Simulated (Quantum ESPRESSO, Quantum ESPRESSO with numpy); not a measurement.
# What limits the mobility in GaN, part 2 of 2

Estimate the carrier mobilities of GaN from masses, dielectric constants, phonons and deformation potentials. The cell was relaxed beforehand at this level; its volume lies 3.5 % under that of the starting entry.

Quantum ESPRESSO 7.5; DFT LDA, scalar-relativistic, plane waves, PseudoDojo norm-conserving pseudopotentials.

So far, mean eps_0 (ions relaxed, fixed cell): step 6 (modes, infrared intensities and the static constant) 10.2.

**8. Models fed with these numbers**

The masses and dielectric data now enter closed formulas: Feynman's polaron for polar coupling, and, with the potentials and the stiffness, relaxation times for acoustic, polar and impurity scattering.

This step: DFT LDA, scalar-relativistic, plane waves, PseudoDojo norm-conserving pseudopotentials (Quantum ESPRESSO with numpy post-processing).

Numbers from this step:

```yaml
electron_hydrogenic_level: 23.8 meV, effective-mass donor or acceptor, conductivity mass and static constant
electron_bohr_radius: 29.7 Å
hole_hydrogenic_level: 118 meV, effective-mass donor or acceptor, conductivity mass and static constant
hole_bohr_radius: 6.01 Å
froehlich_estimate_of_the_gap_shift: -130.1 meV, zero-point, weak-coupling estimate
wannier_exciton_binding: 61, 19.8 meV, with eps_inf and with eps_static
```

Parabolic valleys; elastic rates added, polar scattering with in-scattering (Rode's ladder). Electrons at 300 K, model:

```
n = N_ionised (cm^-3)  mobility (cm²/Vs)  |S| (uV/K)  conductivity (S/cm)  power factor (uW/cm K²)
              1.00e15               2890         830                0.462                    0.319
              1.00e16               2610         637                 4.18                     1.69
              1.00e17               1770         451                 28.3                     5.75
              1.00e18                813         263                  130                     8.98
              1.00e19                389          99                  624                     6.14
              1.00e20                299          28                 4790                     3.83
```

Parabolic valleys; elastic rates added, polar scattering with in-scattering (Rode's ladder). Holes at 300 K, model:

```
n = N_ionised (cm^-3)  mobility (cm²/Vs)  |S| (uV/K)  conductivity (S/cm)  power factor (uW/cm K²)
              1.00e15                157        1176               0.0251                   0.0348
              1.00e16                154         979                0.246                    0.236
              1.00e17                139         787                 2.22                     1.38
              1.00e18               96.6         602                 15.5                      5.6
              1.00e19               50.2         414                 80.4                     13.8
              1.00e20               35.2         210                  564                     24.8
```

Isotropic Froehlich model, one effective LO mode; binding, v, w, mass and radius near 0 K, while the mobility takes v and w at 300 K. Polarons, by row:

```
 carrier  Froehlich alpha  alpha hw (meV)  Feynman binding energy (meV)     v     w  model mass v²/w² (band masses)  radius (Å)  Hellwarth mobility at 300 K (cm²/Vs)
electron            0.386            35.1                          35.4  2.99   2.9                            1.06        62.8                                   992
    hole             1.05              95                          96.8  3.06  2.81                            1.19        13.9                                  64.3
```

300 K, model. Table of mobility by carriers; values in cm²/Vs:

```
carriers (cm^-3)  electron, mobility  hole, mobility
          1.0e15                2890             157
          1.0e16                2610             154
          1.0e17                1770             139
          1.0e18                 813            96.6
          1.0e19                 389            50.2
          1.0e20                 299            35.2
```

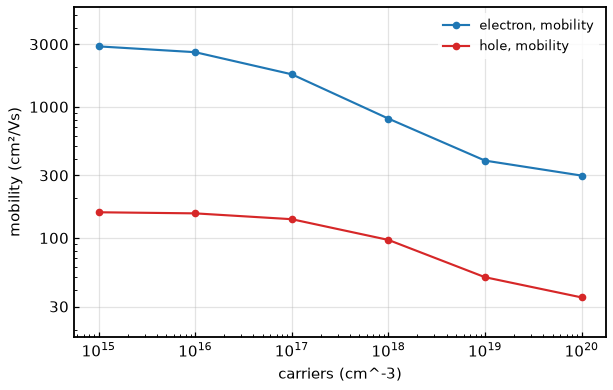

Mobility against carriers.

Models at n = N_ionised = 1e16 cm^-3; no intervalley or optical deformation scattering. The electron mobility by temperature; values in cm²/Vs:

```
temperature (K)  Hellwarth polaron  acoustic  polar optical  impurity  total
            100              4.3e5     2.0e5          3.9e6     17500  14400
            150              18600     1.1e5          1.2e5     27300  14900
            200               4140     72400          20700     37900   9150
            300                992     39400           3230     61200   2610
            400                503     25600           1180     86700   1070
            500                337     18300            629     1.1e5    591
            700                214     11100            302     1.7e5    291
```

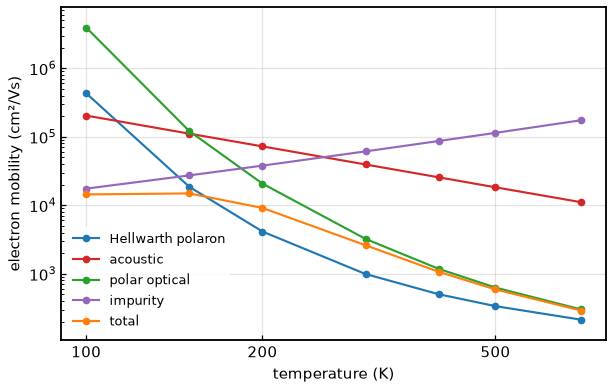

Electron mobility, plotted against temperature.

Models at n = N_ionised = 1e16 cm^-3; no intervalley or optical deformation scattering. The hole mobility by temperature; values in cm²/Vs:

```
temperature (K)  Hellwarth polaron  acoustic  polar optical  impurity  total
            100              28200      2750          2.9e5      6650   1440
            150               1210      1500           9010     10900    938
            200                269       972           1540     15500    505
            300               64.3       529            241     25900    154
            400               32.6       344           88.1     37400   67.2
            500               21.9       246           46.8     49800   38.3
            700                 14       149           22.5     77200   19.3
```

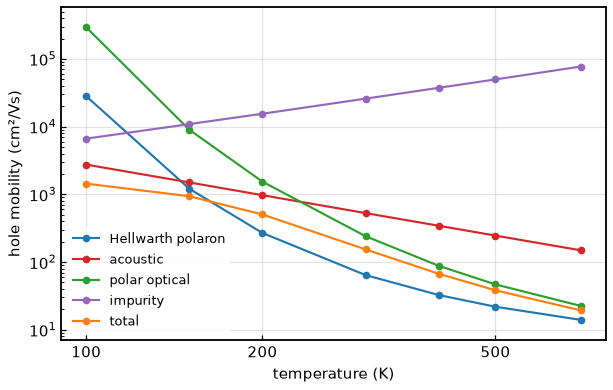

Hole mobility, plotted against temperature.

Formulas: α = (e²/4πε₀ħ)(1/ε∞ − 1/ε₀)√(m/2ħω) with the density-of-states mass of one valley; Feynman's variational v and w at temperature (Ōsaka), with Hellwarth's mobility on the conductivity mass; acoustic rate ∝ D² kT g(E)/C; Brooks–Herring impurities; elastic rates added at each energy, and the polar term solved with its in-scattering on Rode's ladder of energies E ± ħω; hydrogenic level 13.6 eV · m/ε₀² on the conductivity mass. The relaxation-time rows were computed again from the same inputs, since a first pass had left out the in-scattering and read low.

The models took:

| Property | Result |
| --- | --- |
| masses from | DFT LDA, scalar-relativistic, plane waves, PseudoDojo norm-conserving pseudopotentials  |
| coupling from | DFT LDA, scalar-relativistic, plane waves, PseudoDojo norm-conserving pseudopotentials  |
| ε∞ | 5.793  |
| ε static | 10.16  |
| LO energy | 90.92 meV, effective (Hellwarth-Biaggio B) |
| longitudinal modulus | 366.3 GPa |
| potential reference | electrostatic potential at the nuclei  |
| electron DOS mass | 0.181 m_e, one valley and band |
| electron conductivity mass | 0.181 m_e |
| electron valleys or bands | 1  |
| electron deformation potential | 6.38 eV (0.5 at least) |
| hole DOS mass | 1.33 m_e, one valley and band |
| hole conductivity mass | 0.895 m_e |
| hole valleys or bands | 3  |
| hole deformation potential | 5.55 eV (0.5 at least) |

**9. Results**

* electron polaron: α = 0.386, binding 35.4 meV, Hellwarth mobility (polar modes) 992 cm²/Vs at 300 K
* hole polaron: α = 1.05, binding 96.8 meV, Hellwarth mobility (polar modes) 64.3 cm²/Vs at 300 K
* electron mobility, model, 300 K, 1e17 cm⁻³: 1770 cm²/Vs
* hole mobility, model, 300 K, 1e17 cm⁻³: 139 cm²/Vs
* electron hydrogenic level: 23.8 meV, effective-mass donor or acceptor, conductivity mass and static constant
* electron bohr radius: 29.7 Å
* hole hydrogenic level: 118 meV, effective-mass donor or acceptor, conductivity mass and static constant
* hole bohr radius: 6.01 Å
* Fröhlich estimate of the gap shift: -130.1 meV, zero-point, weak-coupling estimate
* Wannier exciton binding: 61, 19.8 meV, with eps_inf and with eps_static

In words: The relaxation-time mobilities include in-scattering, computed again from the inputs after a first pass without it. The electron couples weakly to the polar modes (α under 1), and a band picture holds. The hole couples with intermediate strength, and forms a large polaron of raised mass. The continuum model cannot tell whether a carrier traps itself on a few atoms, as holes do in many halides and oxides. Two models stand side by side: the polaron model dresses the carrier and counts polar modes alone, while the relaxation-time model keeps the bare mass and adds acoustic and impurity scattering, so their mobilities need not agree. Hellwarth's formula also reads low where kT is well under the phonon energy, by about 3kT/2ħω. For electrons at 300 K and 1e16 cm⁻³ the polar optical scattering limits the model's mobility. For holes at 300 K and 1e16 cm⁻³ the polar optical scattering limits the model's mobility. These are closed-form models on parabolic, isotropic bands, good for trends. They leave out intervalley, optical deformation and piezoelectric scattering, so where polar coupling is weak the mobilities can be several times too high, for holes up to ten times. Semilocal functionals usually give gaps that are too small, and light masses that are too light along with them. Spin–orbit coupling is left out, which can shift and split bands of the heavier elements.

Wall times in the study that this comes from, which may hold more runs than are used here (LDA, GaN, 2 atoms, cutoff 84 Ry), on shared hosts:

| program | run | k-mesh | hardware | runs | wall time |
| --- | --- | --- | --- | --- | --- |
| Quantum ESPRESSO's pw.x | SCF | 10×10×10 | 4 MPI ranks of Arm Neoverse V1 | 1 | 7.1 s |
| Quantum ESPRESSO's pw.x | bands at fixed density | – | 4 MPI ranks of Arm Neoverse V1 | 1 | 9.6 s |
| Quantum ESPRESSO's ph.x | phonons by linear response | 10×10×10 | 4 MPI ranks of Arm Neoverse V1 | 1 | 2 min |
| Quantum ESPRESSO's dynmat.x | zone-centre modes, IR and Raman | 10×10×10 | 1 thread of Arm Neoverse V1 | 2 | 0.45 s each |

Each time is that of one step. Some steps read the files of earlier runs, which need not all be listed here.

[Launcher and loader lines and one remark on files are left out of these logs.]

[Logs are printed without paths, hosts, clocks, repeated set-up lines and the standing remarks that a program may print on its own settings, such as how far it seeks lower states.]

[Hosts, paths, dates, database ids (printed as entryN), source tags and the programs' standing remarks are cut or masked in the printed files.]
